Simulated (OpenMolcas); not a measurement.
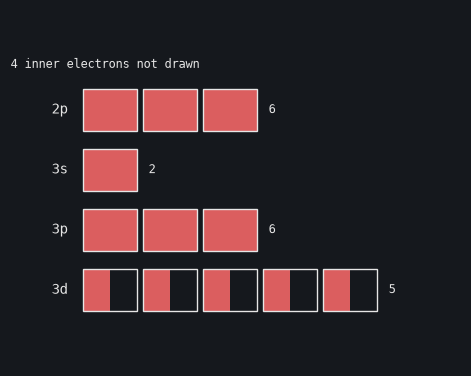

The outer shells of the leading configuration of the lowest level: a box for each of the 2l + 1 orbitals, shaded by the share of the shell that is filled, with the electron count at the right.

# Fe³⁺: multiconfigurational calculation (part 1 of 2)

Fe³⁺, among 6 point charges of −1.2 e at 1.93 Å, trigonal prism (D3h), axial distortion 1.11, whose field is part of the energies. Computed at this level: state-averaged CASSCF, active space 5 electrons in the shell 3d, basis ANO-RCC-VDZP, DKH2 scalar Hamiltonian, spin-orbit coupling by RASSI with atomic mean-field integrals (OpenMolcas).

**Input**
```
&GATEWAY
Coord
1

Fe 0.0 0.0 0.0
Basis=ANO-RCC-VDZP
Group=NoSym
NoMove
AngMom=0.0 0.0 0.0
AMFI
XField
6 Angstrom 0
1.571263 0.000000 1.120729 -1.200000
-0.785631 1.360753 1.120729 -1.200000
-0.785631 -1.360753 1.120729 -1.200000
1.571263 0.000000 -1.120729 -1.200000
-0.785631 1.360753 -1.120729 -1.200000
-0.785631 -1.360753 -1.120729 -1.200000
&SEWARD
&RASSCF
FileOrb=start.orb
Symmetry=1
Spin=6
nActEl=5 0 0
Inactive=9
Ras2=5
CIRoot=1 1 1
SDav=1
CIMx=300
Iter=120 100
PrWF=0.3
OrbListing=Nothing
MaxOrb=0
>>> COPY $Project.JobIph JOB001
&RASSCF
FileOrb=start.orb
Symmetry=1
Spin=4
nActEl=5 0 0
Inactive=9
Ras2=5
CIRoot=24 24 1
SDav=24
CIMx=300
Iter=120 100
PrWF=0.3
OrbListing=Nothing
MaxOrb=0
>>> COPY $Project.JobIph JOB002
&RASSCF
FileOrb=start.orb
Symmetry=1
Spin=2
nActEl=5 0 0
Inactive=9
Ras2=5
CIRoot=75 75 1
SDav=75
CIMx=300
Iter=120 100
PrWF=0.3
OrbListing=Nothing
MaxOrb=0
>>> COPY $Project.JobIph JOB003
&RASSI
NrOfJobIphs=3 1 24 75
1
1 2 3 4 5 6 7 8 9 10 11 12 13 14 15 16 17 18 19 20 21 22 23 24
1 2 3 4 5 6 7 8 9 10 11 12 13 14 15 16 17 18 19 20 21 22 23 24 25 26 27
28 29 30 31 32 33 34 35 36 37 38 39 40 41 42 43 44 45 46 47 48 49 50 51
52 53 54 55 56 57 58 59 60 61 62 63 64 65 66 67 68 69 70 71 72 73 74 75
IphNames
JOB001
JOB002
JOB003
EJob
SpinOrbit
DIPRint=1.0
SOCoupling=1000.0
Subsets=2
Property=9
'ANGMOM' 1 'ANGMOM' 2 'ANGMOM' 3 'MLTPL  1' 1 'MLTPL  1' 2 'MLTPL  1' 3
'AMFI' 1 'AMFI' 2 'AMFI' 3
SOProperty=3
'ANGMOM' 1 'ANGMOM' 2 'ANGMOM' 3
```

The file start.orb holds starting orbitals from an earlier step. A driver script formed the levels outside the program, from RASSI's spin-orbit matrix and the active-space energies, averaged over the components of each term or state.

Hardware: 1 thread of Arm Neoverse V2, 24 GiB of memory available, shared host.

Run as:
```bash
OMP_NUM_THREADS=1 MOLCAS_MEM=1689 MOLCAS_PROJECT=a pymolcas a.inp > a.log  # once for each step of the input, in one work folder
```

**The program's output (extracts)**
```
--- SEWARD ---
Basis set label: FE.ANO-RCC...5S4P2D1F.

      Electronic valence basis set:
      ------------------
      Associated Effective Charge  26.000000 au
      Associated Actual Charge     26.000000 au
      Nuclear Model: Point charge

      Shell  nPrim  nBasis  Cartesian Spherical Contaminant
         s      21       5        X
         p      15       4        X
         d      10       2                 X
         f       6       1                 X
                  Relativistic Douglas-Kroll-Hess integrals:
                    - DKH order of Hamiltonian: 2
                    - DKH order of Properties : 0
                  Atomic mean-field integrals
--- RASSCF ---
Wave function specifications:
      -----------------------------

      Number of closed shell electrons          18
      Number of electrons in active shells       5
      Max number of holes in RAS1 space          0
      Max nr of electrons in RAS3 space          0
      Number of inactive orbitals                9
      Number of active orbitals                  5
      Number of secondary orbitals              20
      Spin quantum number                      2.5
      State symmetry                             1
Orbital specifications:
      -----------------------

      Symmetry species                           1
                                                 a
      Frozen orbitals                            0
      Inactive orbitals                          9
      Active orbitals                            5
      RAS1 orbitals                              0
      RAS2 orbitals                              5
      RAS3 orbitals                              0
      Secondary orbitals                        20
      Deleted orbitals                           0
      Number of basis functions                 34
      Number of CSFs                             1
      Number of root(s) required                 1
      Iter CI   SX   CI       RASSCF       Energy    max ROT     max BLB   max BLB  Level Ln srch  Step   QN
          iter iter root      energy       change     param      element    value   shift minimum  type update
 Nr of preliminary CI iterations:   1
      Total energies have been shifted. Add                -1000.00 au
        1   1    6    1  -275.11938213    0.00E+00  -1.86E-01*   9  22 1 -3.82E-01*  0.00   0.00    SX    NO
        2   1    7    1  -275.36487214   -2.45E-01* -6.08E-02    7  20 1  2.81E-01*  0.21   0.00    SX    NO
        3   1    6    1  -275.39388169   -2.90E-02*  3.85E-02    9  22 1 -8.94E-02*  0.04   0.00    SX    NO
        4   1    6    1  -275.39911947   -5.24E-03*  2.20E-02    7  20 1  6.07E-02*  0.13   0.00    SX    NO
        5   1    6    1  -275.40117560   -2.06E-03*  7.81E-03    8  21 1 -3.39E-02*  0.08   0.64    QN   YES
        6   1    5    1  -275.40214053   -9.65E-04*  1.42E-04    9  22 1 -7.29E-04*  0.10   1.02    QN   YES
        7   1    4    1  -275.40214091   -3.79E-07*  1.61E-05    8  10 1 -4.23E-05   0.10   1.02    QN   YES
        8   1    4    1  -275.40214091   -2.57E-09   9.29E-06    8  10 1 -1.40E-05   0.10   1.15    QN   YES
      Convergence after  8 iterations
        9   1    4    1  -275.40214091   -2.94E-10   9.29E-06   12  16 1 -2.58E-06   0.10   1.15    QN   YES
      Natural orbitals and occupation numbers for root  1
      sym 1:   1.000000   1.000000   1.000000   1.000000   1.000000
::    RASSCF root number  1 Total energy:  -1275.40214091
--- RASSCF ---
Wave function specifications:
      -----------------------------

      Number of closed shell electrons          18
      Number of electrons in active shells       5
      Max number of holes in RAS1 space          0
      Max nr of electrons in RAS3 space          0
      Number of inactive orbitals                9
      Number of active orbitals                  5
      Number of secondary orbitals              20
      Spin quantum number                      1.5
      State symmetry                             1
Orbital specifications:
      -----------------------

      Symmetry species                           1
                                                 a
      Frozen orbitals                            0
      Inactive orbitals                          9
      Active orbitals                            5
      RAS1 orbitals                              0
      RAS2 orbitals                              5
      RAS3 orbitals                              0
      Secondary orbitals                        20
      Deleted orbitals                           0
      Number of basis functions                 34
      Number of CSFs                            24
      Number of root(s) required                24
      Iter CI   SX   CI       RASSCF       Energy    max ROT     max BLB   max BLB  Level Ln srch  Step   QN
          iter iter root      energy       change     param      element    value   shift minimum  type update
 Nr of preliminary CI iterations:   1
      Total energies have been shifted. Add                -1000.00 au
        1   1    5    0  -275.18539791    0.00E+00   1.68E-02   11  24 1 -2.37E-02*  0.09   0.00    SX    NO
        2   1    6    0  -275.18660494   -1.21E-03*  6.54E-03    8  21 1 -2.40E-02*  0.06   0.00    SX    NO
        3   1    6    0  -275.18681416   -2.09E-04*  4.55E-03    8  21 1  1.09E-02*  0.08   0.00    SX    NO
        4   1    6    0  -275.18688788   -7.37E-05*  2.65E-03    8  21 1 -7.12E-03*  0.07   0.00    SX    NO
        5   1    6    0  -275.18691404   -2.62E-05*  1.00E-03    8  21 1  4.22E-03*  0.08   0.62    QN   YES
        6   1    4    0  -275.18692930   -1.53E-05*  8.53E-06   12  25 1 -1.74E-05   0.08   1.01    QN   YES
        7   1    2    0  -275.18692931   -7.39E-10   3.28E-07    9  22 1 -1.73E-06   0.08   1.02    QN   YES
      Convergence after  7 iterations
        8   1    2    0  -275.18692931   -5.00E-12   3.28E-07    7  20 1 -2.67E-07   0.08   1.02    QN   YES
      Natural orbitals and occupation numbers for root  1
      sym 1:   0.997754   0.601164   1.401083   0.953832   1.046168
      Natural orbitals and occupation numbers for root  2
      sym 1:   1.046168   0.953832   1.401082   0.601164   0.997754
      Natural orbitals and occupation numbers for root  3
      sym 1:   0.999385   1.000000   1.000615   1.000000   1.000000
::    RASSCF root number  1 Total energy:  -1275.23383602
::    RASSCF root number  2 Total energy:  -1275.23383602
::    RASSCF root number  3 Total energy:  -1275.23243675
::    RASSCF root number  4 Total energy:  -1275.23243675
::    RASSCF root number  5 Total energy:  -1275.23231314
::    RASSCF root number  6 Total energy:  -1275.23218319
::    RASSCF root number  7 Total energy:  -1275.23215819
::    RASSCF root number  8 Total energy:  -1275.23207138
::    RASSCF root number  9 Total energy:  -1275.23207138
::    RASSCF root number 10 Total energy:  -1275.20610356
::    RASSCF root number 11 Total energy:  -1275.20439916
::    RASSCF root number 12 Total energy:  -1275.20439915
::    RASSCF root number 13 Total energy:  -1275.19142885
::    RASSCF root number 14 Total energy:  -1275.19109045
::    RASSCF root number 15 Total energy:  -1275.19109045
::    RASSCF root number 16 Total energy:  -1275.19100705
::    RASSCF root number 17 Total energy:  -1275.19100705
::    RASSCF root number 18 Total energy:  -1275.11882344
::    RASSCF root number 19 Total energy:  -1275.11882344
::    RASSCF root number 20 Total energy:  -1275.11706397
::    RASSCF root number 21 Total energy:  -1275.11706347
::    RASSCF root number 22 Total energy:  -1275.11701649
::    RASSCF root number 23 Total energy:  -1275.11701649
::    RASSCF root number 24 Total energy:  -1275.11662748
--- RASSCF ---
Wave function specifications:
      -----------------------------

      Number of closed shell electrons          18
      Number of electrons in active shells       5
      Max number of holes in RAS1 space          0
      Max nr of electrons in RAS3 space          0
      Number of inactive orbitals                9
      Number of active orbitals                  5
      Number of secondary orbitals              20
      Spin quantum number                      0.5
      State symmetry                             1
Orbital specifications:
      -----------------------

      Symmetry species                           1
                                                 a
      Frozen orbitals                            0
      Inactive orbitals                          9
      Active orbitals                            5
      RAS1 orbitals                              0
      RAS2 orbitals                              5
      RAS3 orbitals                              0
      Secondary orbitals                        20
      Deleted orbitals                           0
      Number of basis functions                 34
      Number of CSFs                            75
      Number of root(s) required                75
      Iter CI   SX   CI       RASSCF       Energy    max ROT     max BLB   max BLB  Level Ln srch  Step   QN
          iter iter root      energy       change     param      element    value   shift minimum  type update
 Nr of preliminary CI iterations:   1
      Total energies have been shifted. Add                -1000.00 au
        1   1    5    0  -275.05872570    0.00E+00  -9.41E-03   13  26 1 -1.39E-02*  0.07   0.00    SX    NO
        2   1    6    0  -275.05915802   -4.32E-04*  3.75E-03    8  21 1 -1.48E-02*  0.06   0.00    SX    NO
        3   1    6    0  -275.05923720   -7.92E-05*  2.62E-03    8  21 1  6.93E-03*  0.07   0.00    SX    NO
        4   1    6    0  -275.05926604   -2.88E-05* -1.57E-03    8  21 1 -4.60E-03*  0.06   0.00    SX    NO
        5   1    5    0  -275.05927678   -1.07E-05*  6.00E-04    8  21 1  2.78E-03*  0.06   0.62    QN   YES
        6   1    4    0  -275.05928343   -6.64E-06*  3.43E-06   13  26 1 -7.37E-06   0.06   1.00    QN   YES
        7   1    2    0  -275.05928343   -1.53E-10  -1.53E-07    9  22 1 -9.48E-07   0.06   1.03    QN   YES
      Convergence after  7 iterations
        8   1    2    0  -275.05928343   -2.73E-12  -1.53E-07    8  21 1 -1.39E-07   0.06   1.03    QN   YES
      Natural orbitals and occupation numbers for root  1
      sym 1:   1.148398   0.991958   1.248445   0.805211   0.805987
      Natural orbitals and occupation numbers for root  2
      sym 1:   1.148399   0.991958   1.248445   0.805211   0.805987
      Natural orbitals and occupation numbers for root  3
      sym 1:   1.000276   0.999731   1.262165   0.868923   0.868906
::    RASSCF root number  1 Total energy:  -1275.16145190
::    RASSCF root number  2 Total energy:  -1275.16145190
::    RASSCF root number  3 Total energy:  -1275.16138411
::    RASSCF root number  4 Total energy:  -1275.16138411
::    RASSCF root number  5 Total energy:  -1275.16126707
::    RASSCF root number  6 Total energy:  -1275.16123509
::    RASSCF root number  7 Total energy:  -1275.16064895
::    RASSCF root number  8 Total energy:  -1275.16064895
::    RASSCF root number  9 Total energy:  -1275.16053644
::    RASSCF root number 10 Total energy:  -1275.16053644
::    RASSCF root number 11 Total energy:  -1275.16012440
::    RASSCF root number 12 Total energy:  -1275.15996383
::    RASSCF root number 13 Total energy:  -1275.15996377
::    RASSCF root number 14 Total energy:  -1275.13139287
::    RASSCF root number 15 Total energy:  -1275.13139286
::    RASSCF root number 16 Total energy:  -1275.13008251
::    RASSCF root number 17 Total energy:  -1275.13008251
::    RASSCF root number 18 Total energy:  -1275.12717998
::    RASSCF root number 19 Total energy:  -1275.12294780
::    RASSCF root number 20 Total energy:  -1275.12288933
::    RASSCF root number 21 Total energy:  -1275.12284660
::    RASSCF root number 22 Total energy:  -1275.12074733
::    RASSCF root number 23 Total energy:  -1275.12074733
::    RASSCF root number 24 Total energy:  -1275.11993973
::    RASSCF root number 25 Total energy:  -1275.11993972
::    RASSCF root number 26 Total energy:  -1275.10555665
::    RASSCF root number 27 Total energy:  -1275.10508167
::    RASSCF root number 28 Total energy:  -1275.10508167
::    RASSCF root number 29 Total energy:  -1275.10492467
::    RASSCF root number 30 Total energy:  -1275.10490848
```

(Continued in part 2.) Outcome of the run: converged.

Cost: the OpenMolcas run behind this took 21 s (wall time) on one thread of Arm Neoverse V2. The machine was shared with other jobs, which can slow a run.
